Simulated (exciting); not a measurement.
**Ag L₃-edge absorption of Ag2S, all-electron BSE**

How far do the exchange and direct terms reshape the Ag L₃ edge of Ag2S?

Calculated with exciting sodium; X-ray absorption, core-level Bethe-Salpeter equation, exchange and statically screened direct term, Tamm-Dancoff, all-electron LAPW+lo LDA.

## 1. The structure

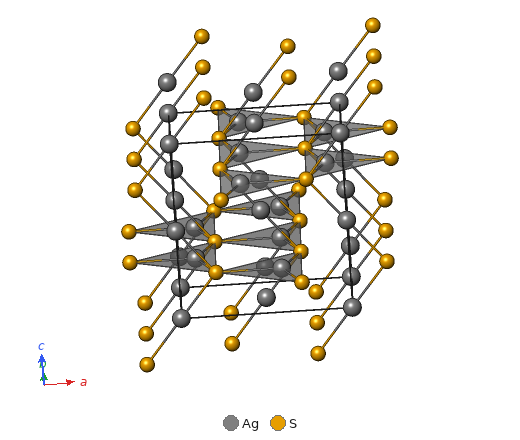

The starting structure, seen slightly off an axis (silver grey, sulfur orange). 1×2×1 cells are drawn. This picture shows the conventional cell, with its axes. Some periodic images of atoms are drawn too.

As a file:

```cif
data_structure
_symmetry_space_group_name_H-M 'P 1'
_symmetry_Int_Tables_number 1
_cell_length_a 4.2315
_cell_length_b 4.2315
_cell_length_c 7.4342
_cell_angle_alpha 90.091
_cell_angle_beta 90.091
_cell_angle_gamma 67.838
_cell_volume 123.28
loop_
_atom_site_label
_atom_site_type_symbol
_atom_site_fract_x
_atom_site_fract_y
_atom_site_fract_z
_atom_site_occupancy
Ag1 Ag 0.99734 0.99734 0.00096 1
Ag2 Ag 0.39492 0.39492 0.74886 1
Ag3 Ag 0.60213 0.60213 0.25128 1
Ag4 Ag 0.99959 0.99959 0.50106 1
S5 S 0.21749 0.21749 0.25076 1
S6 S 0.77947 0.77947 0.75005 1
```

Differences between curves are given as r.m.s. difference over r.m.s. height.

## 2. Ground state

The species files are the program's own, with muffin-tin radii set in the input.

input.xml

```
<input>
  <title>Ag2S</title>
  <structure speciespath="." autormt="false" epslat="1.0e-5">
    <crystal>
      <basevect>6.6356912131 -4.4621543047 0.0000000000</basevect>
      <basevect>6.6356912131 4.4621543047 0.0000000000</basevect>
      <basevect>-0.0267610220 0.0000000000 14.0485168123</basevect>
    </crystal>
    <species speciesfile="Ag.xml" rmt="2.240">
      <atom coord="0.9973378700 0.9973378700 0.0009564700"/>
      <atom coord="0.3949230200 0.3949230200 0.7488643000"/>
      <atom coord="0.6021322700 0.6021322700 0.2512816000"/>
      <atom coord="0.9995870900 0.9995870900 0.5010554600"/>
    </species>
    <species speciesfile="S.xml" rmt="2.178">
      <atom coord="0.2174894300 0.2174894300 0.2507646600"/>
      <atom coord="0.7794713200 0.7794713200 0.7500495200"/>
    </species>
  </structure>
  <groundstate do="fromscratch" xctype="LDA_PW" ngridk="4 4 2" rgkmax="7" gmaxvr="14" nempty="8" swidth="0.001" maxscl="100" epsengy="1e-5"/>
</input>
```

Started as:

```bash
> OMP_NUM_THREADS=1 mpirun -n 4 exciting
```

Numbers of over 12 decimals in the logs are rounded to 6 here.

Log:

```text
EXCITING SODIUM started
********************************************************************************
* Ground-state run starting from atomic densities                              *
********************************************************************************
+ Starting initialization                                                      +
[... lattice and species ...]
 Spin treatment                             :    spin-unpolarised
 Number of Bravais lattice symmetries       :       4
[...]
valence-band maximum at    1      0.0000  0.0000  0.0000
     conduction-band minimum at    1      0.0000  0.0000  0.0000
+ Self-consistent loop stopped                                                 +
 STATE.OUT is written
********************************************************************************
* Groundstate module stopped                                                   *
********************************************************************************
 Total time spent (seconds)                 :        98.62
| EXCITING SODIUM stopped                                                      =
[key lines of the parts left out:]
Total energy                               :    -22045.72361470
Fermi energy                               :         0.17557348
```

Run time: 1.7 min. Hardware: 4 MPI ranks of Intel Xeon at 2.70GHz, shared host.

The mesh shows a gap of 1.01 eV. Core levels (Dirac, from the valence top):

```
atom  level  energy (eV)
  Ag  2s1/2      -3719.0
  Ag  2p1/2      -3457.9
  Ag  2p3/2      -3282.8
  Ag  3s1/2       -678.1
  Ag  3p1/2       -574.1
  Ag  3p3/2       -543.2
  Ag  3d3/2       -358.4
  Ag  3d5/2       -352.2
```

## 3. A richer basis for the empty states

Each species file gets more local orbitals, built from u and its energy derivative at 0.15 Ha and u at 0.9 Ha.

input.xml is that of step 2.

SPECIES.xml, added lines

```
<lo l="L">  <!-- L = 0, 1, 2 -->
  <wf matchingOrder="0" trialEnergy="0.1500" searchE="false"/>
  <wf matchingOrder="1" trialEnergy="0.1500" searchE="false"/>
  <wf matchingOrder="0" trialEnergy="0.9000" searchE="false"/>
</lo>
```

Started as:

```bash
> OMP_NUM_THREADS=1 mpirun -n 4 exciting
```

Log:

```text
EXCITING SODIUM started
********************************************************************************
* Ground-state run starting from atomic densities                              *
********************************************************************************
+ Starting initialization                                                      +
[... lattice and species ...]
 Spin treatment                             :    spin-unpolarised
 Number of Bravais lattice symmetries       :       4
[...]
valence-band maximum at    1      0.0000  0.0000  0.0000
     conduction-band minimum at    1      0.0000  0.0000  0.0000
+ Self-consistent loop stopped                                                 +
 STATE.OUT is written
********************************************************************************
* Groundstate module stopped                                                   *
********************************************************************************
 Total time spent (seconds)                 :        85.51
| EXCITING SODIUM stopped                                                      =
[key lines of the parts left out:]
Total energy                               :    -22045.72526113
Fermi energy                               :         0.17604298
```

Elapsed: 87 s, on 4 MPI ranks.

Against the first ground state the total energy moves by -7 meV an atom and the gap by -0.01 eV.

## 4. Screening, kernels and BSE for Ag atom 2

The absorber has nearest neighbours 2 S at 2.50 Å, 1 S at 2.70 Å, 2 Ag at 3.08 Å and 2 Ag at 3.10 Å (site symmetry m).

Edit input.xml of step 3 so:

```diff
@@ -19,3 +19,19 @@
   </structure>
-  <groundstate do="fromscratch" xctype="LDA_PW" ngridk="4 4 2" rgkmax="7" gmaxvr="14" nempty="8" swidth="0.001" maxscl="100" epsengy="1e-5"/>
+  <groundstate do="skip" xctype="LDA_PW" ngridk="4 4 2" rgkmax="7" gmaxvr="14" nempty="8" swidth="0.001" maxscl="100" epsengy="1e-5"/>
+  <xs xstype="BSE" ngridk="3 3 2" ngridq="3 3 2" vkloff="0.097 0.273 0.493" rgkmax="7" nempty="45" gqmax="3" lmaxapwwf="5" lmaxemat="3" broad="0.04410" tevout="true">
+    <energywindow intv="120.232 121.849" points="439"/>
+    <screening screentype="full" nempty="75"/>
+    <BSE xas="true" xasspecies="1" xasatom="2" xasedge="L3" bsetype="singlet" nstlxas="1 41"/>
+    <qpointset>
+      <qpoint>0 0 0</qpoint>
+    </qpointset>
+    <plan>
+      <doonly task="xsgeneigvec"/>
+      <doonly task="writepmatxs"/>
+      <doonly task="scrgeneigvec"/>
+      <doonly task="scrwritepmat"/>
+      <doonly task="screen"/>
+      <doonly task="scrcoulint"/>
+    </plan>
+  </xs>
 </input>
```

input.xml for the exchange start (cutoff and plan only)

```
  gqmax="2"
  <plan>
    <doonly task="exccoulint"/>
  </plan>
```

input.xml for the last start (plan only)

```
  <plan>
    <doonly task="bse"/>
  </plan>
```

Started as:

```bash
> OMP_NUM_THREADS=1 mpirun -n 4 exciting
> OMP_NUM_THREADS=1 mpirun -n 4 exciting
> OMP_NUM_THREADS=4 exciting
```

Log:

```text
| EXCITING SODIUM started for task xsgeneigvec ( 301)                          =
One-shot GS runs for BSE calculations
One-shot GS runs for k+qmt/2 grids
Info(xsgeneigvec): Generating eigenvectors for Q-point      1
Info(xsgeneigvec): Generation of eigenvectors finished
| EXCITING SODIUM started for task writepmatxs ( 320)                          =
Info(writepmatxs): Momentum matrix elements finished
| EXCITING SODIUM started for task scrgeneigvec ( 401)                         =
One-shot GS runs for BSE calculations
One-shot GS runs for k+qmt/2 grids
[...]
Info(setup_bse_block): Setting up RR part of hamiltonian
Info(setup_bse_block): Singlet spin state
Info(bse): Diagonalizing RR Hamiltonian (TDA)
Info(bse): Invoking Lapack routine ZHEEVR
      2952 eigen solutions found in the interval:
         i1=       1 i2=    2952
Info(bse): Writing excition energies and oscillator strengths to text file.
Info(makespectrum_dist): Making spectrum using formula for coupling with time reversed AR basis.
Info(makespectrum_dist): Using formalism for vanishing momentum transfer.
Info(writederived): Writing quantities derived from the macroscopic dielectric function.
Info(bselauncher): Spectrum finished for iqmt=  1
Info(bselauncher): All done for BSE type singlet
```

Elapsed: 17 min, on 4 MPI ranks.

Wall time by task: xsgeneigvec 7.6 s, writepmatxs 11 s, scrgeneigvec 6.4 s, scrwritepmat 8.1 s, screen 3.7 min, scrcoulint 2.9 min, exccoulint 9.2 min, bse 23 s.

The Ag L₃ spectrum of Ag atom 2 (energy from the Kohn–Sham onset, core level to the lowest empty state found on the meshes used, 3283.69 eV; the ground-state mesh sets it, and the shifted mesh has its lowest transition 0.47 eV above it; Im ε scaled to the maximum of the singlet run; cut below the end of the band set):

```
E (eV)  isotropic  ε ∥ x  ε ∥ y  ε ∥ z
 -10.0       0.03   0.03   0.02   0.03
  -9.0       0.03   0.03   0.03   0.03
  -8.0       0.04   0.03   0.03   0.04
  -7.0       0.04   0.04   0.04   0.05
  -6.0       0.05   0.05   0.05   0.06
  -5.0       0.06   0.06   0.06   0.07
  -4.0       0.08   0.08   0.08   0.09
  -3.0       0.12   0.11   0.11   0.13
  -2.0       0.18   0.17   0.16   0.21
  -1.0       0.31   0.30   0.27   0.37
   0.0       0.58   0.54   0.50   0.71
   1.0       0.79   0.74   0.69   0.94
   2.0       0.89   0.86   0.85   0.97
   3.0       0.96   0.94   0.98   0.96
   4.0       0.89   0.85   0.96   0.86
   5.0       0.78   0.73   0.84   0.76
   6.0       0.70   0.70   0.70   0.70
   7.0       0.73   0.75   0.70   0.73
   8.0       0.80   0.80   0.80   0.80
   9.0       0.83   0.81   0.85   0.83
  10.0       0.85   0.82   0.86   0.87
  11.0       0.85   0.83   0.85   0.87
  12.0       0.80   0.82   0.76   0.83
  13.0       0.72   0.75   0.65   0.78
  14.0       0.72   0.76   0.63   0.76
  15.0       0.79   0.85   0.74   0.79
  16.0       0.83   0.87   0.81   0.80
  17.0       0.85   0.84   0.85   0.86
  18.0       0.84   0.80   0.85   0.88
  19.0       0.79   0.75   0.79   0.83
```

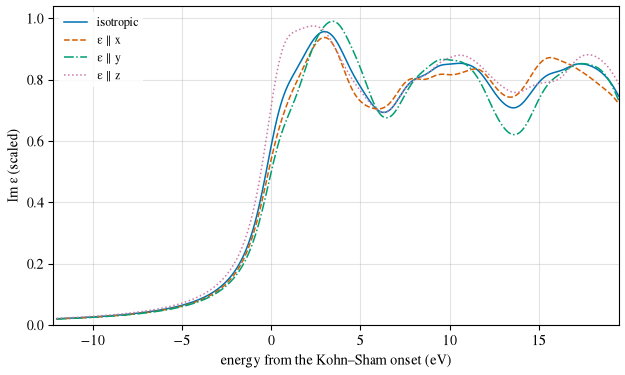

The Ag L₃ edge of Ag atom 2.

Maxima (height): 3.0 eV (0.96), 10.5 eV (0.85) and 17.4 eV (0.85).

The Hamiltonian has 2952 rows. The lowest groups of eigenvalues and the brightest ones, on the scale above (the program counts from the shifted mesh's onset, 0.47 eV higher). Core spinors bring spin-forbidden partners, so dark means forbidden by spin or by symmetry, and the shifted mesh splits states that symmetry would keep together:

```
energy (eV)  states within 10 meV  relative strength
      0.051                     4               1.00
      0.275                     4             0.0059
      0.384                     4               0.14
      0.400                     4               0.40
      0.443                     4               0.21
      0.571                     4             0.0080
      0.583                     4               0.42
      1.110                     8               0.40
      1.982                     4               0.49
      3.577                     4               0.42
      4.244                     4               0.35
```

## 5. Screening, kernels and BSE for Ag atom 1

The absorber has 2 S at 2.41 Å (linear, site symmetry m). The screening of the first site is kept.

Edit input.xml of step 4 so:

```diff
@@ -21,5 +21,5 @@
   <xs xstype="BSE" ngridk="3 3 2" ngridq="3 3 2" vkloff="0.097 0.273 0.493" rgkmax="7" nempty="45" gqmax="3" lmaxapwwf="5" lmaxemat="3" broad="0.04410" tevout="true">
-    <energywindow intv="120.232 121.849" points="439"/>
+    <energywindow intv="120.236 121.853" points="439"/>
     <screening screentype="full" nempty="75"/>
-    <BSE xas="true" xasspecies="1" xasatom="2" xasedge="L3" bsetype="singlet" nstlxas="1 41"/>
+    <BSE xas="true" xasspecies="1" xasatom="1" xasedge="L3" bsetype="singlet" nstlxas="1 41"/>
     <qpointset>
@@ -28,7 +28,3 @@
     <plan>
-      <doonly task="xsgeneigvec"/>
       <doonly task="writepmatxs"/>
-      <doonly task="scrgeneigvec"/>
-      <doonly task="scrwritepmat"/>
-      <doonly task="screen"/>
       <doonly task="scrcoulint"/>
```

input.xml for the exchange start (cutoff and plan only)

```
  gqmax="2"
  <plan>
    <doonly task="exccoulint"/>
  </plan>
```

input.xml for the last start (plan only)

```
  <plan>
    <doonly task="bse"/>
  </plan>
```

Log:

```text
| EXCITING SODIUM started for task writepmatxs ( 320)                          =
Info(writepmatxs): Momentum matrix elements finished
| EXCITING SODIUM started for task scrcoulint ( 440)                           =
Info(scrcoulintlauncher): Setting up screened Coulomb interaction matrix W.
Info(scrcoulintlauncher): Using momentum transfer vectors from list :   1 to  1
Info(scrcoulintlauncher): Calculating screened Coulomb interaction matrix W
Info(scrcoulintlauncher): Momentum transfer list index: iqmt=  1
[...]
Info(setup_bse_block): Setting up RR part of hamiltonian
Info(setup_bse_block): Singlet spin state
Info(bse): Diagonalizing RR Hamiltonian (TDA)
Info(bse): Invoking Lapack routine ZHEEVR
      2952 eigen solutions found in the interval:
         i1=       1 i2=    2952
Info(bse): Writing excition energies and oscillator strengths to text file.
Info(makespectrum_dist): Making spectrum using formula for coupling with time reversed AR basis.
Info(makespectrum_dist): Using formalism for vanishing momentum transfer.
Info(writederived): Writing quantities derived from the macroscopic dielectric function.
Info(bselauncher): Spectrum finished for iqmt=  1
Info(bselauncher): All done for BSE type singlet
```

Run time: 12 min. Hardware: 4 MPI ranks.

The Ag L₃ spectrum of Ag atom 1 (energy from the Kohn–Sham onset, core level to the lowest empty state found on the meshes used, 3283.80 eV; the ground-state mesh sets it, and the shifted mesh has its lowest transition 0.47 eV above it; Im ε scaled to the maximum of the singlet run; cut below the end of the band set):

```
E (eV)  isotropic  ε ∥ x  ε ∥ y  ε ∥ z
 -10.0       0.03   0.03   0.03   0.03
  -9.0       0.03   0.03   0.03   0.03
  -8.0       0.04   0.04   0.04   0.04
  -7.0       0.05   0.05   0.05   0.05
  -6.0       0.06   0.06   0.06   0.06
  -5.0       0.07   0.07   0.07   0.07
  -4.0       0.10   0.09   0.10   0.10
  -3.0       0.14   0.14   0.14   0.14
  -2.0       0.22   0.22   0.23   0.22
  -1.0       0.42   0.40   0.43   0.42
   0.0       0.77   0.75   0.79   0.76
   1.0       0.89   0.89   0.94   0.84
   2.0       0.83   0.82   0.88   0.79
   3.0       0.80   0.78   0.80   0.80
   4.0       0.75   0.75   0.73   0.79
   5.0       0.74   0.71   0.74   0.77
   6.0       0.78   0.73   0.82   0.79
   7.0       0.90   0.88   0.94   0.88
   8.0       1.00   1.01   0.99   0.99
   9.0       0.96   0.97   0.91   1.00
  10.0       0.89   0.90   0.84   0.92
  11.0       0.82   0.83   0.80   0.82
  12.0       0.77   0.79   0.78   0.74
  13.0       0.73   0.75   0.73   0.71
  14.0       0.72   0.76   0.71   0.70
  15.0       0.77   0.80   0.78   0.73
  16.0       0.80   0.81   0.85   0.75
  17.0       0.82   0.81   0.89   0.75
  18.0       0.80   0.78   0.88   0.75
  19.0       0.77   0.75   0.84   0.74
```

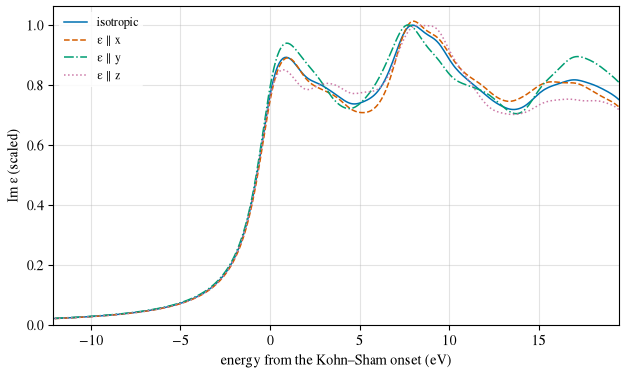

The Ag L₃ edge of Ag atom 1.

Maxima (height): 0.9 eV (0.89), 7.9 eV (1.00) and 17.0 eV (0.82).

The Hamiltonian has 2952 rows. The lowest groups of eigenvalues and the brightest ones, on the scale above (the program counts from the shifted mesh's onset, 0.47 eV higher). Core spinors bring spin-forbidden partners, so dark means forbidden by spin or by symmetry, and the shifted mesh splits states that symmetry would keep together:

```
energy (eV)  states within 10 meV  relative strength
      0.040                     4               1.00
      0.231                     4               0.12
      0.339                     4               0.23
      0.394                     4              0.024
      0.464                     4              0.041
      0.562                     4              0.015
      1.456                     4               0.16
      1.524                     4               0.17
      7.884                     8               0.14
      9.164                     4               0.24
     18.121                     8               0.14
```

## 6. Independent particles

Edit input.xml of step 5 so:

```diff
@@ -23,3 +23,3 @@
     <screening screentype="full" nempty="75"/>
-    <BSE xas="true" xasspecies="1" xasatom="1" xasedge="L3" bsetype="singlet" nstlxas="1 41"/>
+    <BSE xas="true" xasspecies="1" xasatom="1" xasedge="L3" bsetype="IP" nstlxas="1 41"/>
     <qpointset>
@@ -28,4 +28,3 @@
     <plan>
-      <doonly task="writepmatxs"/>
-      <doonly task="scrcoulint"/>
+      <doonly task="bse"/>
     </plan>
```

Started as:

```bash
> OMP_NUM_THREADS=4 exciting
```

Log:

```text
| EXCITING SODIUM started for task bse ( 445)                                  =
Info(bselauncher): Init time:    1.441089
Info(bselauncher): Setting up and diagonalizing BSE Hamiltonian.
Info(bselauncher): Using momentum transfer vectors from list :   1 to  1
Info(bselauncher): Distributing qmt-points over   1 processes.
Info(bselauncher): BSE type: IP
Info(bselauncher): Momentum transfer list index: iqmt=  1
Info(bselauncher): Momentum transfer: vqmtl=   0.000   0.000   0.000
Info(bse): Inspecting occupations...
Info(setranges_modxs): Number of non-reduced k-points:       18
[...]
highest unoccupied state:  85
  Opening gap with a scissor of:      0.000/H      0.000/eV
Info(select_transitions): Number of participating transitions:    2952
Info(bse): Selecting transitions...
Info(bse):bsegap (eV):  3284.273410
Info(bse): IP requested, nothing much to do
Info(bse): Writing excition energies and oscillator strengths to text file.
Info(makespectrum_dist): Making spectrum using formula for coupling with time reversed AR basis.
Info(makespectrum_dist): Using formalism for vanishing momentum transfer.
Info(writederived): Writing quantities derived from the macroscopic dielectric function.
Info(bselauncher): Spectrum finished for iqmt=  1
Info(bselauncher): All done for BSE type IP
```

It took 3 s on 4 threads.

Maxima (height): 3.4 eV (0.78) and 9.8 eV (0.91); the curve is highest at the end of the window. The spectrum differs from the singlet run by 19 % r.m.s. Moving the earlier curve by +1.4 eV leaves 10 %. The highest maximum lies at 9.8 eV (0.91), against 7.9 eV (1.00).

## 7. Exchange alone

Edit input.xml of step 6 so:

```diff
@@ -23,3 +23,3 @@
     <screening screentype="full" nempty="75"/>
-    <BSE xas="true" xasspecies="1" xasatom="1" xasedge="L3" bsetype="IP" nstlxas="1 41"/>
+    <BSE xas="true" xasspecies="1" xasatom="1" xasedge="L3" bsetype="RPA" nstlxas="1 41"/>
     <qpointset>
```

Started as:

```bash
> OMP_NUM_THREADS=4 exciting
```

Log:

```text
| EXCITING SODIUM started for task bse ( 445)                                  =
Info(bselauncher): Init time:    1.458990
Info(bselauncher): Setting up and diagonalizing BSE Hamiltonian.
Info(bselauncher): Using momentum transfer vectors from list :   1 to  1
Info(bselauncher): Distributing qmt-points over   1 processes.
Info(bselauncher): BSE type: RPA
Info(bselauncher): Momentum transfer list index: iqmt=  1
Info(bselauncher): Momentum transfer: vqmtl=   0.000   0.000   0.000
Info(bse): Inspecting occupations...
Info(setranges_modxs): Number of non-reduced k-points:       18
[...]
Info(setup_bse_block): Setting up RR part of hamiltonian
Info(setup_bse_block): Using RPA approximation
Info(bse): Diagonalizing RR Hamiltonian (TDA)
Info(bse): Invoking Lapack routine ZHEEVR
      2952 eigen solutions found in the interval:
         i1=       1 i2=    2952
Info(bse): Writing excition energies and oscillator strengths to text file.
Info(makespectrum_dist): Making spectrum using formula for coupling with time reversed AR basis.
Info(makespectrum_dist): Using formalism for vanishing momentum transfer.
Info(writederived): Writing quantities derived from the macroscopic dielectric function.
Info(bselauncher): Spectrum finished for iqmt=  1
Info(bselauncher): All done for BSE type RPA
```

Elapsed: 30 s, on 4 threads.

Maxima (height): 3.4 eV (0.78) and 9.8 eV (0.91); the curve is highest at the end of the window. The spectrum is that of the independent-particle run within 1 %.

(Part 1 of 2 ends here.)

[Banner, clock and machine lines of the logs are left out without a mark of their own.]

[Logs are printed without paths, hosts, clocks, repeated set-up lines and the standing remarks that a program may print on its own settings, such as how far it seeks lower states.]

[Hosts, paths, dates, database ids (printed as entryN), source tags and the programs' standing remarks are cut or masked in the printed files.]
